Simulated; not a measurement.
# C3HF5O: one molecule under many settings, part 2 of 2

Gaussian basis; the settings change from run to run. Earlier steps stand in the parts before.

## Step 8: revPBE0/def2-mTZVPP

Options: finite nuclei, high accuracy.

in.yaml

```yaml
crystal:
  periodic: [false, false, false]
  atoms:
    - {symbol: F, position_ang: [-1.929353, 1.598898, -0.129656]}
    - {symbol: C, position_ang: [-1.219427, 0.564165, 0.324319]}
    - {symbol: O, position_ang: [-0.147592, 0.889528, 1.166093]}
    - {symbol: C, position_ang: [0.163335, 0.448729, -0.110414]}
    - {symbol: F, position_ang: [0.667844, 1.362270, -0.942670]}
    - {symbol: C, position_ang: [0.927639, -0.860344, -0.211247]}
    - {symbol: F, position_ang: [0.336951, -1.789773, 0.537753]}
    - {symbol: F, position_ang: [0.952388, -1.286067, -1.470086]}
    - {symbol: F, position_ang: [2.178470, -0.711206, 0.209583]}
    - {symbol: H, position_ang: [-1.847056, -0.267199, 0.629323]}
basis:
  gaussian: {orbitals: def2-mTZVPP, nuclear_model: gaussian}
hamiltonian: {xc: {name: revPBE0}}
accuracy: high
output: {forces: true}
```

The run is started by

```bash
dft run in.yaml --threads 4 --pin off --events-out ev --progress --plain --max-ram 11315MiB
```

Log:

```text
Functional definition: revPBE0
  name "revPBE0"
  cite "Zhang & Yang, Phys. Rev. Lett. 80, 890 (1998) doi:10.1103/PhysRevLett.80.890"
  cite "Adamo & Barone, J. Chem. Phys. 110, 6158 (1999) doi:10.1063/1.478522"
  cite "Perdew, Burke & Ernzerhof, Phys. Rev. Lett. 77, 3865 (1996) doi:10.1103/PhysRevLett.77.3865"
  parameter a = 0.25
  parameter kappa = 1.245
  parameter beta = 0.06672455060314922
  exchange = (1 - a)*pbe_x(kappa = kappa, mu = beta*pi^2/3) + a*exact_x
  correlation = pbe_c(beta = beta)
4218 factors; integrals over basis functions are off by at most 2.4e-8 eV
mean field evaluation 1: about -18751.5239 eV, gradient 5.3e1 eV
mean field evaluation 2: about -18747.9661 eV, gradient 7.2e1 eV
mean field evaluation 4: about -18755.2963 eV, gradient 3.2e0 eV
mean field evaluation 8: about -18755.6589 eV, gradient 3.0e-1 eV
mean field evaluation 16: about -18755.6590 eV, gradient 2.4e-4 eV
mean field -18755.65901750 eV, -689.2577558509 hartree, gradient 5.4e-8 eV, S^2 0.000000; 0 other end points of the search recorded, 0 dependent functions left out
the calculation of the forces begins
reference -18755.65901994 eV, -689.2577559406 hartree; 36, 36 occupied and 170, 170 virtual orbitals, 4218 factors
Total energy: -18755.65901994 eV, -689.2577559406 hartree
Atom 0 at    -1.929353     1.598898    -0.129656 Å, force    -0.221196     0.250304    -0.113880 eV/Å
Atom 1 at    -1.219427     0.564165     0.324319 Å, force    -0.132959    -0.235669     0.029824 eV/Å
Atom 2 at    -0.147592     0.889528     1.166093 Å, force     0.110764     0.110239     0.350631 eV/Å
Atom 3 at     0.163335     0.448729    -0.110414 Å, force    -0.015566    -0.098918    -0.027374 eV/Å
Atom 4 at     0.667844     1.362270    -0.942670 Å, force     0.134633     0.242027    -0.223291 eV/Å
Atom 5 at     0.927639    -0.860344    -0.211247 Å, force    -0.052131     0.083729     0.013255 eV/Å
Atom 6 at     0.336951    -1.789773     0.537753 Å, force    -0.152859    -0.264211     0.200854 eV/Å
Atom 7 at     0.952388    -1.286067    -1.470086 Å, force     0.003622    -0.123484    -0.353398 eV/Å
Atom 8 at     2.178470    -0.711206     0.209583 Å, force     0.347945     0.044786     0.118845 eV/Å
Atom 9 at    -1.847056    -0.267199     0.629323 Å, force    -0.022254    -0.008802     0.004533 eV/Å
Dipole moment:    -0.265568    -0.236712     0.036917 e Å
```

It took 9 s on 4 threads of Intel Xeon 6975P-C, shared host; peak memory 1.4 GiB.

Largest force 0.384 eV/Å, dipole 1.72 D.

## Step 9: SPW92/6-31G*

This run has atoms shaken by 0.15 Å, a point charge of 0.50 e beside it.

in.yaml

```yaml
crystal:
  periodic: [false, false, false]
  atoms:
    - {symbol: F, position_ang: [-1.778903, 1.391962, -0.015893]}
    - {symbol: C, position_ang: [-1.296593, 0.578843, 0.077129]}
    - {symbol: O, position_ang: [-0.121168, 0.860429, 1.210615]}
    - {symbol: C, position_ang: [0.109311, 0.315886, -0.048475]}
    - {symbol: F, position_ang: [0.937962, 1.484929, -0.980873]}
    - {symbol: C, position_ang: [1.163548, -1.050453, -0.158941]}
    - {symbol: F, position_ang: [0.518278, -1.678969, 0.601598]}
    - {symbol: F, position_ang: [0.956085, -1.195539, -1.410746]}
    - {symbol: F, position_ang: [2.336277, -0.750763, 0.146901]}
    - {symbol: H, position_ang: [-1.699960, -0.493018, 0.601816]}
basis:
  gaussian: {orbitals: "6-31G*", point_charges: [{charge: 0.50, position_ang: [6.771, 0.291, -0.487]}]}
hamiltonian: {xc: {name: SPW92}}
```

Launched as before.

Log:

```text
Functional definition: SPW92
  name "SPW92"
  cite "Dirac, Proc. Camb. Phil. Soc. 26, 376 (1930) doi:10.1017/S0305004100016108"
  cite "Slater, Phys. Rev. 81, 385 (1951) doi:10.1103/PhysRev.81.385"
  cite "Perdew & Wang, Phys. Rev. B 45, 13244 (1992) doi:10.1103/PhysRevB.45.13244"
  exchange = slater_x
  correlation = pw_c
1300 factors; their error is unknown
mean field evaluation 1: about -18610.3715 eV, gradient 6.1e1 eV
mean field evaluation 2: about -18556.6819 eV, gradient 1.7e2 eV
mean field evaluation 4: about -18616.3672 eV, gradient 1.9e1 eV
mean field evaluation 8: about -18616.9716 eV, gradient 3.2e-1 eV
mean field evaluation 16: about -18616.8762 eV, gradient 3.1e-3 eV
mean field -18616.87622289 eV, -684.1575822191 hartree, gradient 3.9e-5 eV, S^2 0.000000; 0 other end points of the search recorded, 0 dependent functions left out
reference -18616.87623719 eV, -684.1575827448 hartree; 36, 36 occupied and 101, 101 virtual orbitals, 1300 factors
Total energy: -18616.87623719 eV, -684.1575827448 hartree
```

Wall time 0.45 s (4 threads of Intel Xeon 6975P-C, shared host).

## Step 10: B97M-V/def2-mTZVP

Set apart from the defaults: unrestricted orbitals.

in.yaml

```yaml
crystal:
  periodic: [false, false, false]
  atoms:
    - {symbol: F, position_ang: [-1.929353, 1.598898, -0.129656]}
    - {symbol: C, position_ang: [-1.219427, 0.564165, 0.324319]}
    - {symbol: O, position_ang: [-0.147592, 0.889528, 1.166093]}
    - {symbol: C, position_ang: [0.163335, 0.448729, -0.110414]}
    - {symbol: F, position_ang: [0.667844, 1.362270, -0.942670]}
    - {symbol: C, position_ang: [0.927639, -0.860344, -0.211247]}
    - {symbol: F, position_ang: [0.336951, -1.789773, 0.537753]}
    - {symbol: F, position_ang: [0.952388, -1.286067, -1.470086]}
    - {symbol: F, position_ang: [2.178470, -0.711206, 0.209583]}
    - {symbol: H, position_ang: [-1.847056, -0.267199, 0.629323]}
basis:
  gaussian: {orbitals: def2-mTZVP}
magnetization: {spin_polarized: true, initial_magnetization: 0}
hamiltonian: {xc: {name: B97M-V}}
```

The command is unchanged.

Log:

```text
Functional definition: B97M-V
  name "B97M-V"
  cite "Mardirossian & Head-Gordon, J. Chem. Phys. 142, 074111 (2015) doi:10.1063/1.4907719"
  cite "Becke, J. Chem. Phys. 107, 8554 (1997) doi:10.1063/1.475007"
  cite "Vydrov & Van Voorhis, J. Chem. Phys. 133, 244103 (2010) doi:10.1063/1.3521275"
  # Of w^i u^j: cxij and so on, Table III.
  parameter cx00 = 1.000
  parameter cx01 = 1.308
  parameter cx02 = 1.901
  parameter cx10 = 0.416
  parameter cx11 = 3.070
  parameter css00 = 1.000
  parameter css02 = -1.855
  parameter css10 = -5.668
  parameter css32 = -20.497
  parameter css42 = -20.364
  parameter cos00 = 1.000
  parameter cos01 = 1.573
  parameter cos03 = -6.298
  parameter cos10 = 2.535
  parameter cos32 = -6.427
  parameter b = 6.0
  parameter c = 0.01
  gx(w, u) = cx00 + cx01*u + cx02*u^2 + (cx10 + cx11*u)*w
  gss(w, u) = css00 + css02*u^2 + css10*w + (css32*w^3 + css42*w^4)*u^2
  gos(w, u) = cos00 + cos01*u + cos03*u^3 + cos10*w + cos32*w^3*u^2
  exchange = spin_sum(e_x_unif_s*gx(b97_w, b97_u_x))
  correlation = spin_sum(e_c_pw_mod_same_spin*gss(b97_w, b97_u_same))
      + integral(e_c_pw_mod_opposite_spin*gos(b97_w_opposite, b97_u_opposite)) + vv10(b, c)
1463 factors; their error is unknown
mean field evaluation 1: about -18755.4037 eV, gradient 3.8e1 eV
mean field evaluation 2: about -18750.7687 eV, gradient 5.4e1 eV
mean field evaluation 4: about -18759.4529 eV, gradient 2.6e0 eV
mean field evaluation 8: about -18759.4838 eV, gradient 9.3e-2 eV
mean field evaluation 16: about -18759.4420 eV, gradient 2.4e-4 eV
mean field -18759.44204950 eV, -689.3967797126 hartree, gradient 7.6e-5 eV, S^2 0.000000; 0 other end points of the search recorded, 0 dependent functions left out
reference -18759.44208996 eV, -689.3967811993 hartree; 36, 36 occupied and 143, 143 virtual orbitals, 1463 factors
Total energy: -18759.44208996 eV, -689.3967811993 hartree
```

Wall time 6.5 s (4 threads of Intel Xeon 6975P-C, shared host); peak memory 0.5 GiB.

⟨S²⟩ 0.000.

## Step 11: The runs in one table

| level | charge | multiplicity | geometry | functions | energy (eV) | time |
| --- | --- | --- | --- | --- | --- | --- |
| r2SCAN50/def2-SVP | 0 | 1 | relaxed, point charge | 131 | -18729.948 | 6.5 s |
| B2PLYP/x2c-TZVPPall | -1 | 2 | relaxed | 293 | -18765.780 | 55 s |
| wB97X-V/def2-TZVP | 1 | 2 | shaken | 285 | -18741.606 | 13 s |
| PBE-QIDH/6-31++G** | 0 | 1 | relaxed | 177 | -18732.423 | 2.6 s |
| PBE0-DH/ANO-RCC-VTZP | 0 | 1 | shaken | 284 | -18757.762 | 68 s |
| wB97M-V/6-31G* | 0 | 1 | relaxed | 137 | -18752.495 | 3.8 s |
| revPBE0/def2-mTZVPP | 0 | 1 | relaxed | 206 | -18755.659 | 9 s |
| SPW92/6-31G* | 0 | 1 | shaken, point charge | 137 | -18616.876 | 0.45 s |
| B97M-V/def2-mTZVP | 0 | 1 | relaxed | 179 | -18759.442 | 6.5 s |

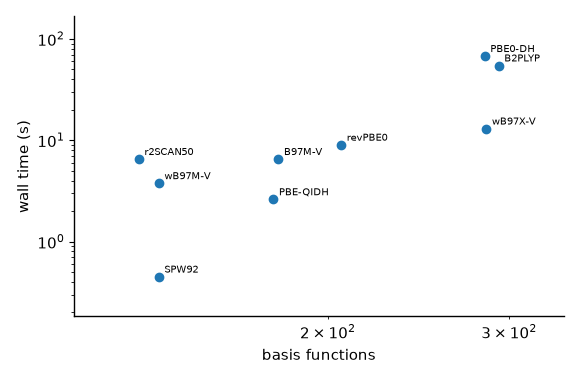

Wall time against the number of basis functions (shared host).

## Step 12: What came out

This closing draws on all 2 parts.

```
                                         quantity                       value
                                             runs                           9
                                         quickest        SPW92/6-31G*, 0.45 s
                                          slowest  PBE0-DH/ANO-RCC-VTZP, 68 s
spread of total energies, same state and geometry                     27.0 eV
                  dipole, same state and geometry              1.66 to 1.72 D
```

What this shows: PBE0-DH/ANO-RCC-VTZP took 150 times as long as SPW92/6-31G*. The jobs differ in tasks and options as well as level. Total energies at one charge and spin differ by 27 eV between levels, so only differences within one level mean anything. At the PBE0-D4/def2-TZVP geometry and in the same state, the sound runs without point charges leave forces up to 0.57 eV/Å (wB97M-V/6-31G*).
